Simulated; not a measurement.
# Charge state 0 of V_O-Se_P in BiPO4 (P2_1/m)

Aim: the structure, spin and electronic states of V_O-Se_P in BiPO4 (P2_1/m) with charge 0. The model is a cell of 24 host atoms with 1 site emptied and Se put on another atom's site.

Method: plane-wave PAW DFT, PBEsol; relaxation and single points of a defect supercell.

### Step 1. The starting structure

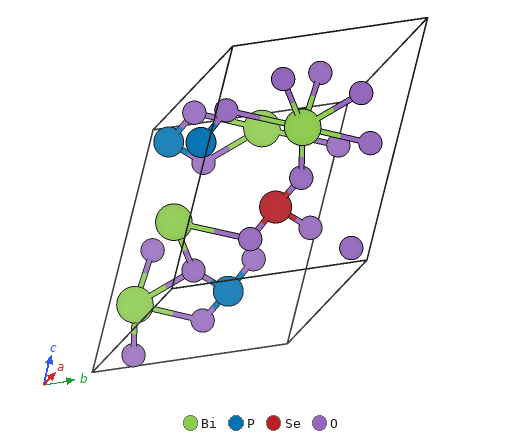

The starting structure, seen from a free direction (bismuth green, phosphorus blue, selenium red, oxygen purple). Bonds to atoms that aren't drawn are left out. Some periodic images of atoms are drawn too.

The cell holds 23 atoms: 4 Bi, 3 P, 1 Se and 15 O. Cell: a = 8.614 Å, b = 6.355 Å, c = 8.609 Å, α = 68.4°, β = 47.9°, γ = 68.3°. It derives from BiPO4 (space group P2_1/m). Nearest the centre at fractional (0.784, 0.710, 0.966): Se6 at 0.77 Å, O20 at 1.91 Å, O18 at 1.98 Å, O10 at 1.98 Å, Bi1 at 2.88 Å, Bi2 at 2.93 Å, O21 at 3.16 Å, O16 at 3.53 Å.

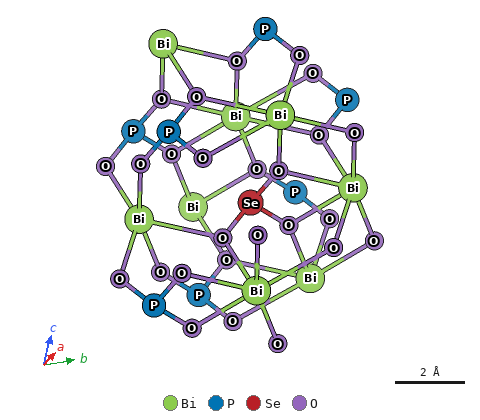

The atoms within 5 Å of the centre.

Screening for the image-charge correction: ε∞ = (4.41, 4.08, 4.45), ε0 = principal values (15.83, 29.24, 75.95), computed on the host (DFPT, PBEsol).

The cell's shortest repeat is 6.4 Å.

The run is spin-polarised, with the moment locked to 1 μB.

### Step 2. Relaxation, PBEsol

Random displacements of about 0.03 Å break the site symmetry at the start, so that the relaxation can reach a distorted minimum if there is one. Forces are taken on a 2×2×2 shifted mesh. The electron count is odd, so at least one spin is unpaired; this run locks the moment at 1 μB.

Input file q0_M1.relax/input.yaml:

```yaml
crystal:
  lattice:
    - [-0.4297268, 7.19842271, 4.71067182]
    - [4.29222666, 0.0, 4.68665304]
    - [4.72195347, 7.19842271, -0.02401879]
  atoms:
    - { symbol: Bi, position: [0.37371381, 0.75986055, 0.37628619] }
    - { symbol: Bi, position: [0.87371381, 0.25986055, 0.87628619] }
    - { symbol: Bi, position: [0.12628619, 0.74013945, 0.12371381] }
    - { symbol: Bi, position: [0.62628619, 0.24013945, 0.62371381] }
    - { symbol: P, position: [0.37248107, 0.28167721, 0.37751893] }
    - { symbol: P, position: [0.87248107, 0.78167721, 0.87751893] }
    - { symbol: P, position: [0.12751893, 0.21832279, 0.12248107] }
    - { symbol: P, position: [0.62751893, 0.71832279, 0.62248107] }
    - { symbol: O, position: [0.28946887, 0.52054535, 0.29234099] }
    - { symbol: O, position: [0.78946887, 0.02054535, 0.79234099] }
    - { symbol: O, position: [0.30542162, 0.3614626, 0.94457838] }
    - { symbol: O, position: [0.80542162, 0.8614626, 0.44457838] }
    - { symbol: O, position: [0.04234099, 0.14764479, 0.03946887] }
    - { symbol: O, position: [0.54234099, 0.64764479, 0.53946887] }
    - { symbol: O, position: [0.21053113, 0.97945465, 0.20765901] }
    - { symbol: O, position: [0.71053113, 0.47945465, 0.70765901] }
    - { symbol: O, position: [0.45765901, 0.35235521, 0.46053113] }
    - { symbol: O, position: [0.95765901, 0.85235521, 0.96053113] }
    - { symbol: O, position: [0.19457838, 0.1385374, 0.55542162] }
    - { symbol: O, position: [0.69457838, 0.6385374, 0.05542162] }
    - { symbol: O, position: [0.0478514, 0.6345357, 0.7021486] }
    - { symbol: O, position: [0.5478514, 0.1345357, 0.2021486] }
    - { symbol: O, position: [0.4521486, 0.8654643, 0.7978514] }
    - { symbol: O, position: [0.9521486, 0.3654643, 0.2978514] }
  supercell: [1, 1, 1]
  defects: [{ vacancy: 19 }, { substitution: { at: 5, symbol: Se } }]
basis:
  ecutwfc: 420
  xc_grid: 2
hamiltonian:
  xc: pbesol
kpoints:
  mp_grid: { grid: [2, 2, 2], shift: [0.5, 0.5, 0.5] }
magnetization:
  spin_polarized: true
  initial_magnetization: 1
  spin_locking: { lock_magnetization: hard }
scf:
  occupations: { method: fixed }
  max_iter: 80
output:
  forces: true
  charged_corrections:
    epsilon: [4.41, 4.08, 4.45]
    static_epsilon: [[43.13, 0.0, -29.93], [0.0, 29.24, 0.0], [-29.93, 0.0, 48.65]]
    defect_position: [0.78353, 0.710107, 0.96647]
relax:
  f_tol: 0.02
  max_steps: 80
  random_displacement: { amplitude: 0.03, seed: 1776 }
checkpoint:
  write: "../q0_M1.relax.run"
  compress: false
  write_wavefunctions: true
  write_every: 100000
```

Run with:

```console
$ dft run input.yaml --threads 4 --pin off --max-ram 13189MiB --backend cpu --events-out ev --progress --plain --runs-dir out
```

Numbers of over 12 decimals in the logs are rounded to 6 here.

The program printed:

```text
[... repeated set-up lines and file paths are left out, and long positions are rounded to six places ...]
Engine: dft, aarch64-unknown-linux-gnu
Pseudopotentials: kind: paw
Pseudopotential: Bi, paw, valence charge 15, recommended cutoff 420 eV (normal), Bi.paw
Pseudopotential: P, paw, valence charge 5, recommended cutoff 420 eV (normal), P.paw
Pseudopotential: Se, paw, valence charge 16, recommended cutoff 420 eV (normal), Se.paw
Pseudopotential: O, paw, valence charge 6, recommended cutoff 420 eV (normal), O.paw
Functional definition: PBEsol
  exchange = pbesol_x
  correlation = pbesol_c
Crystal: 23 atoms, lattice volume = 320.089 Å³
Basis set: ecut = 420 eV, 6269 PW (Γ), exchange–correlation on 120×90×120 points (8 copies of the dense FFT grid, shifted against one another)
Bands: 114, of which v1, the nominal top of the filled ones, is band 91 counted from 1 (90 counted from 0)
Symmetry: 1 space group operations
k-points: 4 of 8 (time reversal used)
Non-local potential: Bi, projectors of the file, l = 0: 2, l = 1: 2, l = 2: 2, l = 3: 2
Non-local potential: P, projectors of the file, l = 0: 2, l = 1: 2, l = 2: 2
Non-local potential: Se, projectors of the file, l = 0: 2, l = 1: 2, l = 2: 3, l = 3: 1
Non-local potential: O, projectors of the file, l = 0: 2, l = 1: 2, l = 2: 1
PAW form: soft (Blöchl's): semilocal exchange-correlation on the pseudo side does not see the compensation charge
PAW frozen core: Bi, regenerated for the run's functional, and the local potential with it (the file was generated under x = pbe(κ = 0.804, μ = 0.219515), c = pbe(β = 0.066725))
PAW frozen core: P, regenerated for the run's functional, and the local potential with it (the file was generated under x = pbe(κ = 0.804, μ = 0.219515), c = pbe(β = 0.066725))
PAW frozen core: Se, regenerated for the run's functional, and the local potential with it (the file was generated under x = pbe(κ = 0.804, μ = 0.219515), c = pbe(β = 0.066725))
PAW frozen core: O, regenerated for the run's functional, and the local potential with it (the file was generated under x = pbe(κ = 0.804, μ = 0.219515), c = pbe(β = 0.066725))
PAW one-centre angular grid: Bi, 590 points (default); XC on 64 Gauss nodes
PAW one-centre angular grid: P, 110 points (default); XC on 64 Gauss nodes
PAW one-centre angular grid: Se, 590 points (default); XC on 64 Gauss nodes
PAW one-centre angular grid: O, 110 points (default); XC on 64 Gauss nodes
Initial density: superposition of atomic densities (chi_scale 0.1, normalization cell, long waves kept (reshape's long-wave potential 0.13 eV rms))
Starting moments: Σ|m| = 1 μB on 23 of 23 sites
Initial wavefunctions: pseudopotential atomic-orbital guess
Functional: x = pbesol(κ = 0.804, μ = 0.123457), c = pbesol(β = 0.046)
SCF iter   1: F=—  HF=-65028.140578 eV  |F-HF|=—  |Δ(HF+E_count)|=         —  Δρ=4.12e-2 (↑3.87e-2 ↓4.12e-2)  dr2=1.84e1  dr2_m=6.52e-2  M=1.000 μB ∫|m|=1.012 μB  β_m=0.30  ethr=3.10e-3  ⟨swp⟩=5.5  Hψ=3175  notcnv=0  defer=164
preconditioner: auto → Resta (q_TF=auto, 2.481 Å⁻¹)  ε∞=3.2  [insulator: Δε(μ)=0.339 eV  Ē_g=18.469 eV  n_scr=84 (ndim 8)  ℏωp=27.1 eV  f_vac=0.033  ε∞_Penn≈3.2]
spin=Collinear: Resta preconditioning applied to the charge; magnetization (m = ρ↑ − ρ↓) channel mixes plain (no charge-response kernel on spin).
SCF iter   2: F=—  HF=-65024.469157 eV  |F-HF|=—  |Δ(HF+E_count)|=    3.67e0  Δρ=2.37e-2 (↑2.26e-2 ↓2.37e-2)  dr2=5.50e0  dr2_m=3.15e-2  M=1.000 μB ∫|m|=1.008 μB  β_m=0.45  ethr=3.10e-3  ⟨swp⟩=2.1  Hψ=1381  notcnv=0  defer=149
SCF iter   3: F=—  HF=-65023.281090 eV  |F-HF|=—  |Δ(HF+E_count)|=    1.19e0  Δρ=8.72e-3 (↑8.63e-3 ↓8.72e-3)  dr2=5.63e-1  dr2_m=4.49e-3  M=1.000 μB ∫|m|=1.009 μB  β_m=0.60  ethr=3.04e-3  ⟨swp⟩=3.4  Hψ=1459  notcnv=0  defer=167
SCF iter   4: F=—  HF=-65023.256153 eV  |F-HF|=—  |Δ(HF+E_count)|=   2.49e-2  Δρ=1.64e-3 (↑1.64e-3 ↓1.56e-3)  dr2=2.47e-2  dr2_m=2.15e-4  M=1.000 μB ∫|m|=1.016 μB  β_m=0.73  ethr=3.11e-4  ⟨swp⟩=3.5  Hψ=1672  notcnv=0  defer=171
SCF iter   5: F=—  HF=-65023.266116 eV  |F-HF|=—  |Δ(HF+E_count)|=   9.96e-3  Δρ=8.26e-4 (↑8.02e-4 ↓8.26e-4)  dr2=7.17e-3  dr2_m=1.42e-5  M=1.000 μB ∫|m|=1.017 μB  β_m=0.66  ethr=1.36e-5  ⟨swp⟩=2.9  Hψ=1551  notcnv=0  defer=172
SCF iter   6: F=—  HF=-65023.265547 eV  |F-HF|=—  |Δ(HF+E_count)|=   5.70e-4  Δρ=3.04e-4 (↑3.04e-4 ↓2.73e-4)  dr2=9.14e-4  dr2_m=9.17e-6  M=1.000 μB ∫|m|=1.018 μB  β_m=0.74  ethr=3.96e-6  ⟨swp⟩=2.4  Hψ=1458  notcnv=0  defer=171
SCF iter   7: F=—  HF=-65023.266197 eV  |F-HF|=—  |Δ(HF+E_count)|=   6.50e-4  Δρ=1.29e-4 (↑1.29e-4 ↓1.15e-4)  dr2=2.00e-4  dr2_m=1.68e-6  M=1.000 μB ∫|m|=1.018 μB  β_m=0.70  ethr=5.05e-7  ⟨swp⟩=2.2  Hψ=1473  notcnv=0  defer=172
SCF iter   8: F=—  HF=-65023.266269 eV  |F-HF|=—  |Δ(HF+E_count)|=   7.25e-5  Δρ=5.01e-5 (↑4.99e-5 ↓5.01e-5)  dr2=3.19e-5  dr2_m=3.68e-8  M=1.000 μB ∫|m|=1.018 μB  β_m=0.68  ethr=1.11e-7  ⟨swp⟩=2.2  Hψ=1465  notcnv=0  defer=172
SCF iter   9: F=-65023.266283 eV  HF=-65023.266281 eV  |F-HF|=2.09e-6  |Δ(HF+E_count)|=   1.19e-5  Δρ=1.57e-5 (↑1.57e-5 ↓1.53e-5)  dr2=3.21e-6  dr2_m=1.31e-8  M=1.000 μB ∫|m|=1.018 μB  ethr=5.52e-9  ⟨swp⟩=5.0  Hψ=2877  notcnv=0
SCF 1 converged in 9 iterations: F = -65023.266283 eV  dr2 = 3.21e-6
  greatest PAW one-centre occupation: 1.000 electrons in one spin orbital (limit 2), on the Se atom at site 5 (counted from 0), in its partial waves of l = 2
relax step   1: F+E_penalty+E_count = -65023.26628343 eV  Δ(F+E_penalty+E_count) = +0.000e0 eV  max|allowed force component| = 1.241e1 eV/Å  Δτ_max = 0.0000 Å  (9 SCF iters, dr2 threshold 1.00e-5 eV, accepted)
[... the SCF cycles and remarks between the steps are left out from here to the last step ...]
relax step   2: F+E_penalty+E_count = -65025.16050009 eV  Δ(F+E_penalty+E_count) = -1.894e0 eV  max|allowed force component| = 4.524e0 eV/Å  Δτ_max = 0.1946 Å  (7 SCF iters, dr2 threshold 1.00e-4 eV, accepted)
relax step   3: F+E_penalty+E_count = -65025.78032305 eV  Δ(F+E_penalty+E_count) = -6.198e-1 eV  max|allowed force component| = 1.274e0 eV/Å  Δτ_max = 0.1961 Å  (7 SCF iters, dr2 threshold 1.00e-4 eV, accepted)
relax step   4: F+E_penalty+E_count = -65025.86238204 eV  Δ(F+E_penalty+E_count) = -8.206e-2 eV  max|allowed force component| = 8.208e-1 eV/Å  Δτ_max = 0.0649 Å  (7 SCF iters, dr2 threshold 1.00e-4 eV, accepted)
relax step   5: F+E_penalty+E_count = -65025.89611647 eV  Δ(F+E_penalty+E_count) = -3.373e-2 eV  max|allowed force component| = 4.892e-1 eV/Å  Δτ_max = 0.1091 Å  (7 SCF iters, dr2 threshold 5.34e-5 eV, accepted)
[...]
relax step  13: F+E_penalty+E_count = -65025.92031314 eV  Δ(F+E_penalty+E_count) = -1.189e-7 eV  max|allowed force component| = 1.177e-1 eV/Å  Δτ_max = 0.0000 Å  (10 SCF iters, accepted)
relax step  14: F+E_penalty+E_count = -65025.92015646 eV  Δ(F+E_penalty+E_count) = +1.567e-4 eV  max|allowed force component| = 1.150e-1 eV/Å  Δτ_max = 0.0850 Å  (7 SCF iters, dr2 threshold 1.38e-5 eV, rejected (line search))
relax step  15: F+E_penalty+E_count = -65025.92204296 eV  Δ(F+E_penalty+E_count) = -1.730e-3 eV  max|allowed force component| = 8.883e-2 eV/Å  Δτ_max = 0.0425 Å  (9 SCF iters, accepted)
relax step  16: F+E_penalty+E_count = -65025.92243718 eV  Δ(F+E_penalty+E_count) = -3.942e-4 eV  max|allowed force component| = 3.895e-2 eV/Å  Δτ_max = 0.0420 Å  (7 SCF iters, dr2 threshold 4.50e-6 eV, accepted)
relax step  17: F+E_penalty+E_count = -65025.92279234 eV  Δ(F+E_penalty+E_count) = -3.552e-4 eV  max|allowed force component| = 2.785e-2 eV/Å  Δτ_max = 0.0187 Å  (8 SCF iters, accepted)
relax step  18: F+E_penalty+E_count = -65025.92286009 eV  Δ(F+E_penalty+E_count) = -6.775e-5 eV  max|allowed force component| = 2.254e-2 eV/Å  Δτ_max = 0.0066 Å  (7 SCF iters, accepted)
SCF iter   1: F=—  HF=-65025.923333 eV  |F-HF|=—  |Δ(HF+E_count)|=         —  Δρ=2.37e-4 (↑2.32e-4 ↓2.37e-4)  dr2=2.16e-4  dr2_m=6.21e-6  M=1.000 μB ∫|m|=1.023 μB  β_m=0.30  ethr=1.57e-6  ⟨swp⟩=5.0  Hψ=1808  notcnv=0  defer=172
SCF iter   2: F=—  HF=-65025.923306 eV  |F-HF|=—  |Δ(HF+E_count)|=   2.71e-5  Δρ=1.66e-4 (↑1.63e-4 ↓1.66e-4)  dr2=1.11e-4  dr2_m=3.30e-6  M=1.000 μB ∫|m|=1.023 μB  β_m=0.65  ethr=1.19e-7  ⟨swp⟩=1.6  Hψ=1019  notcnv=0  defer=166
SCF iter   3: F=—  HF=-65025.923296 eV  |F-HF|=—  |Δ(HF+E_count)|=   9.93e-6  Δρ=4.08e-5 (↑3.93e-5 ↓4.08e-5)  dr2=1.76e-5  dr2_m=4.06e-8  M=1.000 μB ∫|m|=1.023 μB  β_m=0.56  ethr=6.15e-8  ⟨swp⟩=2.0  Hψ=1235  notcnv=0  defer=163
SCF iter   4: F=—  HF=-65025.922915 eV  |F-HF|=—  |Δ(HF+E_count)|=   3.81e-4  Δρ=1.04e-5 (↑1.04e-5 ↓1.01e-5)  dr2=9.94e-7  dr2_m=5.76e-9  M=1.000 μB ∫|m|=1.023 μB  β_m=0.64  ethr=9.74e-9  ⟨swp⟩=2.2  Hψ=1325  notcnv=0  defer=163
SCF iter   5: F=—  HF=-65025.922915 eV  |F-HF|=—  |Δ(HF+E_count)|=   2.09e-7  Δρ=4.49e-6 (↑4.36e-6 ↓4.49e-6)  dr2=2.06e-7  dr2_m=7.99e-10  M=1.000 μB ∫|m|=1.023 μB  β_m=0.67  ethr=5.49e-10  ⟨swp⟩=2.2  Hψ=1282  notcnv=0  defer=162
SCF iter   6: F=-65025.922915 eV  HF=-65025.922915 eV  |F-HF|=6.90e-9  |Δ(HF+E_count)|=   6.89e-8  Δρ=2.03e-6 (↑2.01e-6 ↓2.03e-6)  dr2=4.17e-8  dr2_m=9.43e-11  M=1.000 μB ∫|m|=1.023 μB  ethr=5.52e-11  ⟨swp⟩=4.5  Hψ=2708  notcnv=0
SCF 19 converged in 6 iterations: F = -65025.922915 eV  dr2 = 4.17e-8
relax step  19: F+E_penalty+E_count = -65025.92291537 eV  Δ(F+E_penalty+E_count) = -5.528e-5 eV  max|allowed force component| = 1.485e-2 eV/Å  Δτ_max = 0.0053 Å  (6 SCF iters, accepted)
NSCF: frozen V_eff on 4 k-points
the band table was solved once a step of the walk had ended and its energy, with any forces and stress, was formed, with the checks that follow a solve (4949 applications of the Hamiltonian). They found nothing against the state; [...]
SCF converged after 6 iterations
Stability checked in part: among states of this total moment the steps that led to this state did not find it unstable. No probe was made; neither looks for a lower state of another moment (fixed_total_moment; see scf.lower_state_search)
Magnetization: 1.0000 μB (91.0000 up, 90.0000 down)
Absolute magnetization: 1.0292 μB (∫|ρ↑−ρ↓|, with the PAW one-centre terms)
Spin contamination: 0.0017 ħ² per cell (⟨S²⟩ above its minimum at these occupations)
Per-site moments (μB) at R_I (Å): [(0.137974, 0.992439), (0.0072649, 0.912486), (0.00138303, 0.964213), [... 20 left out ...]
Free energy (F): -65025.922915 eV
Harris-Foulkes:  -65025.922915 eV  (|F-HF|=6.90e-9)
Internal energy: -65025.922915 eV  (E = F + TS)
E sigma→0 (E₀):  -65025.922915 eV
Fermi energy:    9.865818 (↑ 9.865818, ↓ 6.697101) eV
--- Per-component energies (eV) ---
  E_band       = -1053.688347
  E_kinetic    = 4200.756713
  E_local      = -14842.793706  (includes V_loc(G=0)·N_el)
  E_nonlocal   = 2499.683034
  E_hartree    = 5432.522044
  E_xc         = -1992.413148
  E_vxc        = -2273.487282  (∫ρ·V_xc dr)
  E_paw        = -47859.587999  (= ΣΔE_a)
  E_vpaw       = -1502.928313  (= ΣTr[D̂ρ^β])
  E_aug_tail   = 0.034208  (compensation charges beyond the density's cutoff)
  E_ewald      = -12466.159127
  E_core_change = 2.035066  (= ΣΔE_core)
  E_smearing   = -0.000000  (= −TS)
  E_closure    = -0.000000  (closes the sum)
  Σ components = -65025.922915   (vs F -65025.922915, Δ=0.00e0)
--- Forces (eV/Å), atoms counted from 1 ---
  atom   1  Bi     0.00196764     0.00019262    -0.00230537
  atom   2  Bi     0.00181481     0.00051156     0.00574326
  atom   3  Bi    -0.00057148     0.00356407     0.00230810
  atom   4  Bi    -0.00039527    -0.00053617     0.00089826
  atom   5  P     -0.01162301     0.00782721     0.01484990
  atom   6  Se    -0.00559211     0.00165158     0.00356386
  atom   7  P      0.00441693     0.00171163     0.00067768
  atom   8  P     -0.00566577     0.00053735     0.00310892
  atom   9  O      0.00322686     0.00031471    -0.00446834
  atom  10  O      0.00095061    -0.00391556    -0.00287929
  atom  11  O     -0.00014005     0.00117420    -0.00074295
  atom  12  O      0.00180521    -0.00111951    -0.00072747
  atom  13  O     -0.00105021     0.00036302     0.00039574
  atom  14  O      0.00256999     0.00045648     0.00033641
  atom  15  O     -0.00280668     0.00036992    -0.00155638
  atom  16  O     -0.00133464    -0.00203374    -0.00189070
  atom  17  O     -0.00112329    -0.00570901    -0.00253807
  atom  18  O     -0.00122753     0.00039981    -0.00365504
  atom  19  O      0.00263861    -0.00385861    -0.00331890
  atom  20  O      0.00455028     0.00052154    -0.00126502
  atom  21  O      0.00658794    -0.00018253    -0.00315721
  atom  22  O      0.00148723    -0.00045820    -0.00201316
  atom  23  O     -0.00048331    -0.00180736    -0.00135312
  max |Σ_I F_I| component: 2.50e-5 eV/Å
--- Band table (eV; the first three rows and the last of 8) ---
  k-point 0 ↑: bands = ["-42.1673", "-42.1622", "-42.0652", "-42.0471", [... 106 left out ...] "16.3398", "16.4189", "16.6023", "16.8487"]
  k-point 1 ↑: bands = ["-42.1673", "-42.1622", "-42.0652", "-42.0471", [... 106 left out ...] "16.2791", "16.4477", "16.6247", "16.7213"]
  [... further k-points left out ...]
--- Relaxed structure (19 steps of the walk, 17 accepted, 0 SCFs on fresh bases) ---
  F+E_penalty+E_count = -65025.92291537 eV   max|allowed force component| = 1.485e-2 eV/Å
  atoms:
    - { symbol: Bi, position: [0.364608, 0.791650, 0.386289] }
    - { symbol: Bi, position: [0.875341, 0.242744, 0.872061] }
    - { symbol: Bi, position: [0.135080, 0.738183, 0.122614] }
    - { symbol: Bi, position: [0.625577, 0.240283, 0.620839] }
    - { symbol: P, position: [0.373286, 0.296627, 0.378457] }
    - { symbol: Se, position: [0.834859, 0.736608, 0.926335] }
    - { symbol: P, position: [0.131801, 0.223590, 0.113690] }
    - { symbol: P, position: [0.637127, 0.715526, 0.617384] }
    - { symbol: O, position: [0.326099, 0.527514, 0.258039] }
    - { symbol: O, position: [0.765863, 0.010392, 0.815836] }
    - { symbol: O, position: [0.313050, 0.362806, 0.933069] }
    - { symbol: O, position: [0.817188, 0.855612, 0.438786] }
    - { symbol: O, position: [0.049812, 0.147569, 0.030549] }
    - { symbol: O, position: [0.547841, 0.650667, 0.536124] }
    - { symbol: O, position: [0.210477, 0.989270, 0.206761] }
    - { symbol: O, position: [0.715822, 0.473416, 0.703575] }
    - { symbol: O, position: [0.455595, 0.363904, 0.464738] }
    - { symbol: O, position: [0.977563, 0.843426, 0.949092] }
    - { symbol: O, position: [0.176433, 0.177197, 0.555585] }
    - { symbol: O, position: [0.018519, 0.615191, 0.701160] }
    - { symbol: O, position: [0.540655, 0.119290, 0.229986] }
    - { symbol: O, position: [0.465881, 0.864723, 0.792385] }
    - { symbol: O, position: [0.956027, 0.379216, 0.281864] }
```

Run time: 3.2 min. Hardware: 4 threads of Arm Neoverse V1, shared host; peak memory 1.2 GiB.

(Continued in part 2 of 2.)

[Logs are printed without paths, hosts, clocks, repeated set-up lines and the standing remarks that a program may print on its own settings, such as how far it seeks lower states.]

[Hosts, paths, dates, database ids (printed as entryN), source tags and the programs' standing remarks are cut or masked in the printed files.]

[A defect's name tells the site on which it was built; relaxed atoms can leave that site.]

[For some hosts the program warned that the k-mesh of the response run may be too coarse for force constants and the static dielectric constant; such warnings are not shown here.]
